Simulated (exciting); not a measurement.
# KI: the I L₃ edge from the Bethe–Salpeter equation, part 2 of 2

Aim: the I L₃ absorption edge of KI with the electron–hole interaction treated explicitly, and what each term of the kernel does.

exciting sodium; X-ray absorption, core-level Bethe-Salpeter equation, exchange and statically screened direct term, Tamm-Dancoff, all-electron LAPW+lo PBE.

So far. Step 6 (Exchange alone): Maxima (height): 4.3 eV (0.57), 8.7 eV (0.94), 11.3 eV (0.90), 14.4 eV (0.89) and 19.3 eV (1.00). The spectrum is that of the independent-particle run within 1 %. Step 7 (A changed run): Wall time by task: scrgeneigvec 7 s, scrwritepmat 3.7 s, screen 17 s, scrcoulint 3.4 min, bse 2 min.

**8. Coarser mesh**

Changed against the first singlet run: k mesh from 3×3×3 to 2×2×2.

File input.xml:

```
<input>
  <title>KI</title>
  <structure speciespath="." autormt="false" epslat="1.0e-5">
    <crystal>
      <basevect>0.0000000000 6.6759772087 6.6759772087</basevect>
      <basevect>6.6759772087 0.0000000000 6.6759772087</basevect>
      <basevect>6.6759772087 6.6759772087 0.0000000000</basevect>
    </crystal>
    <species speciesfile="I.xml" rmt="2.300">
      <atom coord="0.5000000000 0.5000000000 0.5000000000"/>
    </species>
    <species speciesfile="K.xml" rmt="2.464">
      <atom coord="0.0000000000 0.0000000000 0.0000000000"/>
    </species>
  </structure>
  <groundstate do="skip" xctype="GGA_PBE" ngridk="3 3 3" rgkmax="7" gmaxvr="14" nempty="8" swidth="0.001" maxscl="100" epsengy="1e-5"/>
  <xs xstype="BSE" ngridk="2 2 2" ngridq="2 2 2" vkloff="0.097 0.273 0.493" rgkmax="7" nempty="40" gqmax="3" lmaxapwwf="5" lmaxemat="3" broad="0.05659" tevout="true">
    <energywindow intv="163.977 165.594" points="439"/>
    <screening screentype="full" nempty="64"/>
    <BSE xas="true" xasspecies="1" xasatom="1" xasedge="L3" bsetype="singlet" nstlxas="1 36"/>
    <qpointset>
      <qpoint>0 0 0</qpoint>
    </qpointset>
    <plan>
      <doonly task="xsgeneigvec"/>
      <doonly task="writepmatxs"/>
      <doonly task="scrgeneigvec"/>
      <doonly task="scrwritepmat"/>
      <doonly task="screen"/>
      <doonly task="scrcoulint"/>
    </plan>
  </xs>
</input>
```

File input.xml for the exchange start (cutoff and plan only):

```
  gqmax="2"
  <plan>
    <doonly task="exccoulint"/>
  </plan>
```

File input.xml for the last start (plan only):

```
  <plan>
    <doonly task="bse"/>
  </plan>
```

Command:

```bash
> OMP_NUM_THREADS=1 mpirun -n 2 exciting
> OMP_NUM_THREADS=1 mpirun -n 2 exciting
> OMP_NUM_THREADS=2 exciting
```

Numbers of over 12 decimals in the logs are rounded to 6 here.

The program printed:

```text
| EXCITING SODIUM started for task xsgeneigvec ( 301)                          =
One-shot GS runs for BSE calculations
One-shot GS runs for k+qmt/2 grids
Info(xsgeneigvec): Generating eigenvectors for Q-point      1
Info(xsgeneigvec): Generation of eigenvectors finished
| EXCITING SODIUM started for task writepmatxs ( 320)                          =
Info(writepmatxs): Momentum matrix elements finished
| EXCITING SODIUM started for task scrgeneigvec ( 401)                         =
One-shot GS runs for BSE calculations
One-shot GS runs for k+qmt/2 grids
[...]
Info(setup_bse_block): Setting up RR part of hamiltonian
Info(setup_bse_block): Singlet spin state
Info(bse): Diagonalizing RR Hamiltonian (TDA)
Info(bse): Invoking Lapack routine ZHEEVR
      1152 eigen solutions found in the interval:
         i1=       1 i2=    1152
Info(bse): Writing excition energies and oscillator strengths to text file.
Info(makespectrum_dist): Making spectrum using formula for coupling with time reversed AR basis.
Info(makespectrum_dist): Using formalism for vanishing momentum transfer.
Info(writederived): Writing quantities derived from the macroscopic dielectric function.
Info(bselauncher): Spectrum finished for iqmt=  1
Info(bselauncher): All done for BSE type singlet
```

Run time: 5.2 min. Hardware: 2 MPI ranks of Intel Xeon at 2.70GHz, shared host.

These settings are cheaper. The spectrum differs from the singlet run by 3 % r.m.s. The first bright state moves from -1.08 to -1.12 eV. The lowest bare transition of this run lies at 0.94 eV, against 0.49. A coarse mesh samples few band energies, and it inflates the long-range part of the attraction.

```
E (eV)  first run  this run
 -11.0       0.04      0.04
 -10.0       0.04      0.04
  -9.0       0.05      0.05
  -8.0       0.06      0.06
  -7.0       0.07      0.07
  -6.0       0.09      0.09
  -5.0       0.11      0.11
  -4.0       0.16      0.15
  -3.0       0.23      0.23
  -2.0       0.38      0.37
  -1.0       0.64      0.61
   0.0       0.89      0.87
   1.0       0.89      0.90
   2.0       0.80      0.79
   3.0       0.75      0.74
   4.0       0.82      0.81
   5.0       0.95      0.94
   6.0       1.00      1.00
   7.0       0.93      0.93
   8.0       0.85      0.88
   9.0       0.86      0.90
  10.0       0.82      0.83
  11.0       0.75      0.75
  12.0       0.74      0.73
  13.0       0.75      0.71
  14.0       0.70      0.67
  15.0       0.66      0.69
  16.0       0.71      0.77
  17.0       0.76      0.79
  18.0       0.71      0.69
  19.0       0.63      0.61
  20.0       0.55      0.57
```

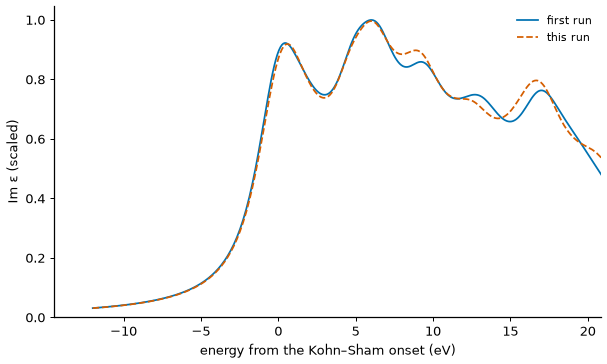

This run beside the first singlet run.

**9. From independent particles to the full kernel**

```
  level  curve passes 0.15 (eV)  highest maximum (eV)  its height
     IP                    -0.3                  19.3        1.00
    RPA                    -0.3                  19.3        1.00
singlet                    -4.1                   6.1        1.00
```

```
E (eV)    IP   RPA  singlet
 -11.0  0.02  0.02     0.04
 -10.0  0.02  0.02     0.04
  -9.0  0.03  0.03     0.05
  -8.0  0.03  0.03     0.06
  -7.0  0.03  0.03     0.07
  -6.0  0.04  0.04     0.09
  -5.0  0.05  0.05     0.11
  -4.0  0.05  0.05     0.16
  -3.0  0.07  0.07     0.23
  -2.0  0.09  0.09     0.38
  -1.0  0.12  0.12     0.64
   0.0  0.17  0.17     0.89
   1.0  0.27  0.27     0.89
   2.0  0.39  0.39     0.80
   3.0  0.50  0.50     0.75
   4.0  0.57  0.57     0.82
   5.0  0.56  0.56     0.95
   6.0  0.59  0.59     1.00
   7.0  0.71  0.71     0.93
   8.0  0.89  0.89     0.85
   9.0  0.93  0.93     0.86
  10.0  0.88  0.88     0.82
  11.0  0.90  0.90     0.75
  12.0  0.89  0.89     0.74
  13.0  0.87  0.87     0.75
  14.0  0.88  0.88     0.70
  15.0  0.87  0.87     0.66
  16.0  0.83  0.83     0.71
  17.0  0.81  0.81     0.76
  18.0  0.90  0.90     0.71
  19.0  1.00  1.00     0.63
  20.0  0.98  0.98     0.55
```

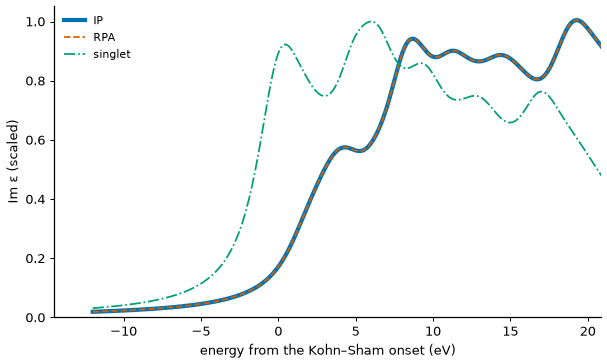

The spectrum at each level.

**10. Outcome**

```yaml
absorber_and_edge: I L₃, atom 1
surroundings: 6 K at 3.53 Å (octahedral, site symmetry m-3m)
first_bright_state: -1.08 eV from the Kohn–Sham onset, on this mesh
highest_maximum: 6.1 eV
cost_of_the_bse_run: 19 min on 2 MPI ranks of Intel Xeon at 2.70GHz, shared host; the last task ran on as many threads
```

Is a core exciton bound? Yes on this mesh: the first bright state (over 5 % of the brightest) lies at -1.08 eV from the Kohn–Sham onset and at -1.57 eV from the lowest bare transition of its own mesh. Exchange alone changes the independent-particle spectrum by 0.0 % r.m.s. A mesh of 27 points doesn't converge binding energies, and fine structure above the first lines is partly noise of the mesh. The kernel cutoff is low for a compact core orbital, so the effect of exchange is a lower bound. The zero comes from the unshifted 3×3×3 ground-state mesh; it is exact only where the band minimum lies on that mesh. The conduction states carry no spin here, so the exchange coupling to the spinor core hole is only partly held. This core level is treated alone, with no coupling to its spin–orbit partner. The Kohn–Sham onset, 4474 eV, is no photon energy (tabulated edge of the element: 4557 eV): the scale needs a rigid shift. No quasiparticle correction widens the gap or stretches the bands. Vibrations and energy-dependent lifetimes are left out. The structure is a published determination, not relaxed.

[Banner, clock and machine lines of the logs are left out without a mark of their own.]

[Logs are printed without paths, hosts, clocks, repeated set-up lines and the standing remarks that a program may print on its own settings, such as how far it seeks lower states.]

[Hosts, paths, dates, database ids (printed as entryN), source tags and the programs' standing remarks are cut or masked in the printed files.]
